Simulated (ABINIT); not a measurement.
## BaTe (Fm-3m): G0W0 in ABINIT against the k mesh

Aim: move the k mesh of a G0W0 run on BaTe (Fm-3m) over a wide range.

Method: PBE and many-body steps on it, plane waves, in ABINIT 10.8.3.

The database entry behind the starting cell differs from later determinations by our own check (about 0.2 % short), so it need not match the best structure at ambient conditions.

## Step 1: The structure

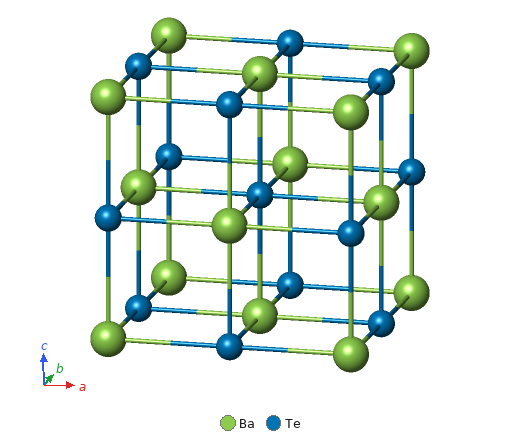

The starting structure, seen slightly off an axis (barium green, tellurium blue). This picture shows the conventional cell, with its axes. Some periodic images of atoms are drawn too.

The cell and positions come from the Crystallography Open Database and are kept as given unless a step says otherwise. Spin-orbit coupling is left out unless a step names it.

## Step 2: Empty states on the mesh, 2×2×2 mesh, 165 bands

This step: ABINIT 10.8.3; DFT, PBE, plane waves, norm-conserving pseudopotentials.

The sums over transitions need many empty states on a uniform mesh; this step solves for them.

File run.abi:

```
acell 3*1.0 Angstrom
rprim 
  -0.000000000000 3.493000000000 3.493000000000
  3.493000000000 -0.000000000000 3.493000000000
  3.493000000000 3.493000000000 -0.000000000000
ntypat 2
znucl 56 52
natom 2
typat 1 2
xred 
  0.000000000000 0.000000000000 0.000000000000
  0.500000000000 0.500000000000 0.500000000000
pp_dirpath "pseudos"
pseudos "Ba.upf, Te.upf"
ecut 34
ngkpt 2 2 2
nshiftk 1
shiftk 0 0 0
kptopt 1
chksymbreak 0
iscf -2
irdden 1
istwfk *1
nband 165
nbdbuf 14
tolwfr 1e-09
nstep 60
prtvol 0
indata_prefix "in"
outdata_prefix "out"
tmpdata_prefix "tmp"
```

Launch:

```bash
OMP_NUM_THREADS=1 mpirun -n 4 abinit run.abi > log
```

Numbers of over 12 decimals in the logs are rounded to 6 here.

The program printed:

```text
.Version 10.8.3 of ABINIT. v10.8.2 released Aug 2026.

 Symmetries : space group Fm -3 m (#225); Bravais cF (face-center cubic)
[... echo of the input left out ...]
== DATASET  1 ==================================================================
-   mpi_nproc: 4, omp_nthreads: 1 (-1 if OMP is not activated)
-    --> not optimal distribution: autoparal keyword recommended in input file <--

--- !DatasetInfo
iteration_state: {dtset: 1, }
dimensions: {natom: 2, nkpt: 3, mband: 165, nsppol: 1, nspinor: 1, nspden: 1, mpw: 5577, }
cutoff_energies: {ecut:  34.0, pawecutdg:  -1.0, }
[...]
2.69094    2.69112    2.69112    2.70736    2.71669    2.71669    2.71669    2.77439
   2.77439    2.77439    2.83749    2.85781    2.85781    2.85781    2.87756    2.87756
   2.87756    2.92362    2.92363    2.92720    2.95408
 prteigrs : prtvol=0 or 1, do not print more k-points.

== END DATASET(S) ==============================================================
================================================================================

 -outvars: echo values of variables after computation  --------
            nband         165
             nkpt           3
          spgroup         225
 [... the other variables as echoed above ...]

 Calculation completed.
```

Wall time 57 s (4 MPI ranks of Arm Neoverse N1, shared host); peak memory 0.34 GiB.

Numbers from this step:

```
gap                                                           : 1.541 eV
k of the valence top                                          : 0, 0, 0
k of the conduction bottom                                    : 0.5, 0.5, 0
least direct gap                                              : 1.914 eV
k points computed                                             : 3
lowest point of the top converged band, above the valence top : 70.2889 eV
```

On this mesh the gap is 1.541 eV.

The density comes from a self-consistent run that is not shown.

## Step 3: Empty states on the mesh, 1×1×1 mesh, 52 bands

run.abi, as its differences from that of step 2:

```diff
@@ -15,3 +15,3 @@
 ecut 34
-ngkpt 2 2 2
+ngkpt 1 1 1
 nshiftk 1
@@ -23,4 +23,4 @@
 istwfk *1
-nband 165
-nbdbuf 14
+nband 52
+nbdbuf 4
 tolwfr 1e-09
```

The program printed:

```text
.Version 10.8.3 of ABINIT. v10.8.2 released Aug 2026.

 Symmetries : space group Fm -3 m (#225); Bravais cF (face-center cubic)
[... echo of the input left out ...]
== DATASET  1 ==================================================================
-   mpi_nproc: 4, omp_nthreads: 1 (-1 if OMP is not activated)
-    --> not optimal distribution: autoparal keyword recommended in input file <--

--- !DatasetInfo
iteration_state: {dtset: 1, }
dimensions: {natom: 2, nkpt: 1, mband: 52, nsppol: 1, nspinor: 1, nspden: 1, mpw: 5577, }
cutoff_energies: {ecut:  34.0, pawecutdg:  -1.0, }
[...]
0.79796    0.79796    0.79796    0.86659    0.86659    0.99266    0.99266    0.99266
   0.99575    1.00023    1.00023    1.00023    1.02058    1.02058    1.02058    1.10845
   1.13993    1.14615    1.14615    1.14615

== END DATASET(S) ==============================================================
================================================================================

 -outvars: echo values of variables after computation  --------
            nband          52
             nkpt           1
          spgroup         225
 [... the other variables as echoed above ...]

 Calculation completed.
```

It took 13 s on 4 MPI ranks; peak memory 0.27 GiB.

This step gave:

| Item | Value |
| --- | --- |
| gap | 2.952 eV |
| k of the valence top | 0, 0, 0 |
| k of the conduction bottom | 0, 0, 0 |
| least direct gap | 2.952 eV |
| k points computed | 1 |
| lowest point of the top converged band, above the valence top | 26.53 eV |

On this mesh the gap is 2.952 eV.

## Step 4: Empty states on the mesh, 4×4×4 mesh, 52 bands

run.abi, as its differences from that of step 3:

```diff
@@ -15,3 +15,3 @@
 ecut 34
-ngkpt 1 1 1
+ngkpt 4 4 4
 nshiftk 1
```

The program printed:

```text
.Version 10.8.3 of ABINIT. v10.8.2 released Aug 2026.

 Symmetries : space group Fm -3 m (#225); Bravais cF (face-center cubic)
[... echo of the input left out ...]
== DATASET  1 ==================================================================
-   mpi_nproc: 4, omp_nthreads: 1 (-1 if OMP is not activated)

--- !DatasetInfo
iteration_state: {dtset: 1, }
dimensions: {natom: 2, nkpt: 8, mband: 52, nsppol: 1, nspinor: 1, nspden: 1, mpw: 5577, }
cutoff_energies: {ecut:  34.0, pawecutdg:  -1.0, }
[...]
0.79796    0.79796    0.79796    0.86659    0.86659    0.99266    0.99266    0.99266
   0.99575    1.00023    1.00023    1.00023    1.02058    1.02058    1.02058    1.10845
   1.13993    1.14615    1.14615    1.14615
 prteigrs : prtvol=0 or 1, do not print more k-points.

== END DATASET(S) ==============================================================
================================================================================

 -outvars: echo values of variables after computation  --------
            nband          52
             nkpt           8
          spgroup         225
 [... the other variables as echoed above ...]

 Calculation completed.
```

Wall time 27 s (4 MPI ranks); peak memory 0.31 GiB; 1.8 min of CPU time.

This step gave:

```yaml
gap: 1.541 eV
k_of_the_valence_top: 0, 0, 0
k_of_the_conduction_bottom: 0.5, 0.5, 0
least_direct_gap: 1.914 eV
k_points_computed: 8
lowest_point_of_the_top_converged_band_above_the_valence_top: 25.81 eV
```

On this mesh the gap is 1.541 eV.

## Step 5: Screening, 1×1×1 mesh, 48 bands, screening to 106.1 eV

The RPA dielectric matrix is built and inverted for each q.

This step: RPA screening on PBE, plane waves, norm-conserving pseudopotentials.

run.abi, as its differences from that of step 4:

```diff
@@ -15,3 +15,3 @@
 ecut 34
-ngkpt 4 4 4
+ngkpt 1 1 1
 nshiftk 1
@@ -20,10 +20,11 @@
 chksymbreak 0
-iscf -2
-irdden 1
 istwfk *1
-nband 52
-nbdbuf 4
-tolwfr 1e-09
-nstep 60
-prtvol 0
+occopt 1
+irdwfk 1
+optdriver 3
+nband 48
+ecuteps 3.9
+inclvkb 2
+awtr 1
+symchi 1
 indata_prefix "in"
```

The program printed:

```text
.Version 10.8.3 of ABINIT. v10.8.2 released Aug 2026.

 Symmetries : space group Fm -3 m (#225); Bravais cF (face-center cubic)
[... echo of the input left out ...]
== DATASET  1 ==================================================================
-   mpi_nproc: 4, omp_nthreads: 1 (-1 if OMP is not activated)

--- !DatasetInfo
iteration_state: {dtset: 1, }
dimensions: {natom: 2, nkpt: 1, mband: 48, nsppol: 1, nspinor: 1, nspden: 1, mpw: 5577, }
cutoff_energies: {ecut:  34.0, pawecutdg:  -1.0, }
electrons: {nelect:   2.60000000E+01, charge:   0.00000000E+00, occopt:   1.00000000E+00, tsmear:   1.00000000E-02, }

 SCREENING: Calculation of the susceptibility and dielectric matrices

 Based on a program developped by R.W. Godby, V. Olevano, G. Onida, and L. Reining.
 Incorporated in ABINIT by V. Olevano, G.-M. Rignanese, and M. Torrent.
.Using double precision arithmetic ; gwpc =  8

[... cell and pseudopotentials left out ...]
--------------------------------------------------------------------------------

 ==== K-mesh for the wavefunctions ====
 Number of points in the irreducible wedge :     1
[... list of points left out ...]
 Together with 48 symmetry operations and time-reversal symmetry
 yields     1 points in the full Brillouin Zone.

 ==== Q-mesh for the screening function ====
 Number of points in the irreducible wedge :     1
[... list of points left out ...]
 Together with 48 symmetry operations and time-reversal symmetry
 yields     1 points in the full Brillouin Zone.

 setmesh: FFT mesh size selected  =    36x   36x   36
          total number of points  =        46656

 vcoul_init : cutoff-mode = AUXILIARY_FUNCTION
 q-points for optical limit:   1
     1)      0.000010    0.000020    0.000030

- screening: taking advantage of time-reversal symmetry
- Maximum band index for partially occupied states nbvw = 13
- Remaining bands to be divided among processors   nbcw = 35
- Number of bands treated by each node ~8

 Number of electrons calculated from density =   26.0000; Expected =   26.0000
 average of density, n =  0.045201
 r_s =    1.7415
 omega_plasma =   20.5084 [eV]

 calculating chi0 at frequencies [eV] :
  1    0.000000E+00    0.000000E+00
  2    0.000000E+00    2.050837E+01

--------------------------------------------------------------------------------
  q-point number  1        q = ( 0.000000, 0.000000, 0.000000) [r.l.u.]
--------------------------------------------------------------------------------
[... chi0 elements left out ...]
 For q-point:  0.000010 0.000020 0.000030
  dielectric constant =  27.8836
  dielectric constant without local fields =  39.1599

  Average fulfillment of the sum rule on Im[epsilon] for q-point    1 :     44.04  [%]
[... wings left out ...]
== END DATASET(S) ==============================================================
================================================================================

 -outvars: echo values of variables after computation  --------
           etotal      0.0000000000E+00
            nband          48
             nkpt           1
          spgroup         225
 [... the other variables as echoed above ...]

 Calculation completed.
```

Wall time 4.4 s (4 MPI ranks); peak memory 0.19 GiB.

This step gave:

```
ε∞ with local fields, on this mesh, along the program's q direction : 27.88
the same without local fields                                       : 39.16
plasma frequency                                                    : 20.51 eV
plane waves in the screening matrix                                 : 181
```

Local fields lower ε∞ by 29 %. On a Γ-centred mesh this coarse the value itself is usually too large, while a short band sum pulls it down.

## Step 6: 1×1×1

This step: G0W0 on PBE, plane waves, norm-conserving pseudopotentials.

run.abi, as its differences from that of step 5:

```diff
@@ -23,8 +23,15 @@
 irdwfk 1
-optdriver 3
+optdriver 4
 nband 48
+gwcalctyp 0
+ecutsigx 34
+symsigma 1
+nkptgw 1
+kptgw 
+  0.0000000000 0.0000000000 0.0000000000
+bdgw 
+  11 17
 ecuteps 3.9
-inclvkb 2
-awtr 1
-symchi 1
+irdscr 1
+ppmodel 1
 indata_prefix "in"
```

The program printed:

```text
.Version 10.8.3 of ABINIT. v10.8.2 released Aug 2026.

 Symmetries : space group Fm -3 m (#225); Bravais cF (face-center cubic)
[... echo of the input left out ...]
== DATASET  1 ==================================================================
-   mpi_nproc: 4, omp_nthreads: 1 (-1 if OMP is not activated)

--- !DatasetInfo
iteration_state: {dtset: 1, }
dimensions: {natom: 2, nkpt: 1, mband: 48, nsppol: 1, nspinor: 1, nspden: 1, mpw: 5577, }
cutoff_energies: {ecut:  34.0, pawecutdg:  -1.0, }
electrons: {nelect:   2.60000000E+01, charge:   0.00000000E+00, occopt:   1.00000000E+00, tsmear:   1.00000000E-02, }

 SIGMA: Calculation of the GW corrections

 Based on a program developped by R.W. Godby, V. Olevano, G. Onida, and L. Reining.
 Incorporated in ABINIT by V. Olevano, G.-M. Rignanese, and M. Torrent.
.Using double precision arithmetic ; gwpc =  8

[... cell and pseudopotentials left out ...]
--------------------------------------------------------------------------------

 ==== K-mesh for the wavefunctions ====
 Number of points in the irreducible wedge :     1
[... list of points left out ...]
 Together with 48 symmetry operations and time-reversal symmetry
 yields     1 points in the full Brillouin Zone.

 ==== Q-mesh for screening function ====
 Number of points in the irreducible wedge :     1
[... list of points left out ...]
 Together with 48 symmetry operations and time-reversal symmetry
 yields     1 points in the full Brillouin Zone.

 vcoul_init : cutoff-mode = AUXILIARY_FUNCTION
 q-points for optical limit:   1
     1)      0.000010    0.000020    0.000030
 setmesh: FFT mesh size selected  =    50x   50x   50
          total number of points  =       125000

 Number of electrons calculated from density =   26.0000; Expected =   26.0000
 average of density, n =  0.045201
 r_s =    1.7415
 omega_plasma =   20.5084 [eV]

 === KS Band Gaps ===
  >>>> For spin  1
   Minimum direct gap =   2.9516 [eV], located at k-point      :   0.0000  0.0000  0.0000
   Fundamental gap    =   2.9516 [eV], Top of valence bands at :   0.0000  0.0000  0.0000
                                       Bottom of conduction at :   0.0000  0.0000  0.0000
 SIGMA fundamental parameters:
 PLASMON POLE MODEL  1
 number of plane-waves for SigmaX                 5577
 number of plane-waves for SigmaC and W            181
 number of plane-waves for wavefunctions          5577
 number of bands                                    48
 number of independent spin polarizations            1
 number of spinorial components                      1
 number of k-points in IBZ                           1
 number of q-points in IBZ                           1
 number of symmetry operations                      48
 number of k-points in BZ                            1
 number of q-points in BZ                            1
 number of frequencies for dSigma/dE                 9
 frequency step for dSigma/dE [eV]                0.25
 number of omega for Sigma on real axis              0
 max omega for Sigma on real axis  [eV]           0.00
 zcut for avoiding poles [eV]                     0.10

 EPSILON^-1 parameters (SCR file):
 dimension of the eps^-1 matrix on file            181
 dimension of the eps^-1 matrix used               181
 number of plane-waves for wavefunctions          5577
 number of bands                                    48
 number of q-points in IBZ                           1
 number of frequencies                               2
 number of real frequencies                          1
 number of imag frequencies                          1

 matrix elements of self-energy operator (all in [eV])

 Perturbative Calculation

--- !SelfEnergy_ee
iteration_state: {dtset: 1, }
kpoint     : [   0.000,    0.000,    0.000, ]
spin       : 1
KS_gap     :    2.952
QP_gap     :    2.812
Delta_QP_KS:   -0.139
data: !SigmaeeData |
     Band     E0 <VxcDFT>   SigX SigC(E0)      Z dSigC/dE  Sig(E)    E-E0       E
       11   3.636 -11.914 -16.988   4.506   0.779  -0.284 -12.356  -0.441   3.194
       12   3.636 -11.914 -16.988   4.506   0.779  -0.284 -12.356  -0.441   3.194
       13   3.636 -11.914 -16.988   4.506   0.779  -0.284 -12.356  -0.441   3.194
       14   6.588  -7.438  -3.172  -4.983   0.809  -0.237  -8.018  -0.581   6.007
       15   6.594  -7.973  -3.132  -5.004   0.805  -0.243  -8.105  -0.132   6.462
       16   6.594  -7.973  -3.132  -5.004   0.805  -0.243  -8.105  -0.132   6.462
       17   6.594  -7.973  -3.132  -5.004   0.805  -0.243  -8.105  -0.132   6.462

 New Fermi energy :        1.690704E-01 Ha ,    4.600640E+00 eV

 === QP Band Gaps ===
  >>>> For spin  1
   Minimum direct gap =   2.8124 [eV], located at k-point      :   0.0000  0.0000  0.0000
   Fundamental gap    =   2.8124 [eV], Top of valence bands at :   0.0000  0.0000  0.0000
                                       Bottom of conduction at :   0.0000  0.0000  0.0000

== END DATASET(S) ==============================================================
================================================================================

 -outvars: echo values of variables after computation  --------
           etotal      0.0000000000E+00
            nband          48
             nkpt           1
          spgroup         225
 [... the other variables as echoed above ...]

 Calculation completed.
```

Wall time 4.6 s (4 MPI ranks); peak memory 0.19 GiB.

Numbers from this step:

| Quantity | Value |
| --- | --- |
| G0W0 gap on the points computed | 2.813 eV |
| starting gap on the mesh | 2.952 eV |
| k of the valence top | 0, 0, 0 |
| k of the conduction bottom | 0, 0, 0 |
| Z at the valence top | 0.779 |
| Z at the conduction bottom | 0.809 |
| least direct G0W0 gap on the computed points | 2.813 eV |

## Step 7: Screening, 2×2×2 mesh, 48 bands, screening to 106.1 eV

This step: RPA screening on PBE, plane waves, norm-conserving pseudopotentials.

run.abi, as its differences from that of step 6:

```diff
@@ -15,3 +15,3 @@
 ecut 34
-ngkpt 1 1 1
+ngkpt 2 2 2
 nshiftk 1
@@ -23,15 +23,8 @@
 irdwfk 1
-optdriver 4
+optdriver 3
 nband 48
-gwcalctyp 0
-ecutsigx 34
-symsigma 1
-nkptgw 1
-kptgw 
-  0.0000000000 0.0000000000 0.0000000000
-bdgw 
-  11 17
 ecuteps 3.9
-irdscr 1
-ppmodel 1
+inclvkb 2
+awtr 1
+symchi 1
 indata_prefix "in"
```

The program printed:

```text
.Version 10.8.3 of ABINIT. v10.8.2 released Aug 2026.

 Symmetries : space group Fm -3 m (#225); Bravais cF (face-center cubic)
[... echo of the input left out ...]
== DATASET  1 ==================================================================
-   mpi_nproc: 4, omp_nthreads: 1 (-1 if OMP is not activated)

--- !DatasetInfo
iteration_state: {dtset: 1, }
dimensions: {natom: 2, nkpt: 3, mband: 48, nsppol: 1, nspinor: 1, nspden: 1, mpw: 5577, }
cutoff_energies: {ecut:  34.0, pawecutdg:  -1.0, }
electrons: {nelect:   2.60000000E+01, charge:   0.00000000E+00, occopt:   1.00000000E+00, tsmear:   1.00000000E-02, }

 SCREENING: Calculation of the susceptibility and dielectric matrices

 Based on a program developped by R.W. Godby, V. Olevano, G. Onida, and L. Reining.
 Incorporated in ABINIT by V. Olevano, G.-M. Rignanese, and M. Torrent.
.Using double precision arithmetic ; gwpc =  8

[... cell and pseudopotentials left out ...]
--------------------------------------------------------------------------------

 ==== K-mesh for the wavefunctions ====
 Number of points in the irreducible wedge :     3
[... list of points left out ...]
 Together with 48 symmetry operations and time-reversal symmetry
 yields     8 points in the full Brillouin Zone.

 ==== Q-mesh for the screening function ====
 Number of points in the irreducible wedge :     3
[... list of points left out ...]
 Together with 48 symmetry operations and time-reversal symmetry
 yields     8 points in the full Brillouin Zone.

 setmesh: FFT mesh size selected  =    36x   36x   36
          total number of points  =        46656

 vcoul_init : cutoff-mode = AUXILIARY_FUNCTION
 q-points for optical limit:   1
     1)      0.000010    0.000020    0.000030

- screening: taking advantage of time-reversal symmetry
- Maximum band index for partially occupied states nbvw = 13
- Remaining bands to be divided among processors   nbcw = 35
- Number of bands treated by each node ~8

 Number of electrons calculated from density =   26.0000; Expected =   26.0000
 average of density, n =  0.045201
 r_s =    1.7415
 omega_plasma =   20.5084 [eV]

 calculating chi0 at frequencies [eV] :
  1    0.000000E+00    0.000000E+00
  2    0.000000E+00    2.050837E+01

--------------------------------------------------------------------------------
  q-point number  1        q = ( 0.000000, 0.000000, 0.000000) [r.l.u.]
--------------------------------------------------------------------------------
[... chi0 elements left out ...]
 For q-point:  0.000010 0.000020 0.000030
  dielectric constant =  11.8444
  dielectric constant without local fields =  14.2632

  Average fulfillment of the sum rule on Im[epsilon] for q-point    1 :     46.19  [%]
[... wings left out ...]
  q-point number  2        q = ( 0.500000, 0.000000, 0.000000) [r.l.u.]
--------------------------------------------------------------------------------
[... chi0 elements left out ...]
  Average fulfillment of the sum rule on Im[epsilon] for q-point    2 :     56.76  [%]

 [... 1 further q-points ...]
```

It took 6.6 s on 4 MPI ranks; peak memory 0.6 GiB; 26 s of CPU time.

Numbers from this step:

| Quantity | Value |
| --- | --- |
| ε∞ with local fields, on this mesh, along the program's q direction | 11.84 |
| the same without local fields | 14.26 |
| plasma frequency | 20.51 eV |
| plane waves in the screening matrix | 181 |

(Part 1 of 2 ends here.)

[Paths, hosts, dates, memory and timing lines, banners, echoed tables and standing remarks are left out of the program output.]

[Logs are printed without paths, hosts, clocks, repeated set-up lines and the standing remarks that a program may print on its own settings, such as how far it seeks lower states.]

[Runs of the session that timed out or met a known fault of the program may be left out.]

[Hosts, paths, dates, database ids (printed as entryN), source tags and the programs' standing remarks are cut or masked in the printed files.]

[G0W0 gaps are taken among the corrected bands and points alone; a level outside them can change the order at an edge.]

[Where the unnamed code stands beside ABINIT at settings called matched, ABINIT's density can come from a denser mesh and the files from another edition; pairs whose starting gaps differed by over 0.03 eV were left out, so agreement reads better than it is.]
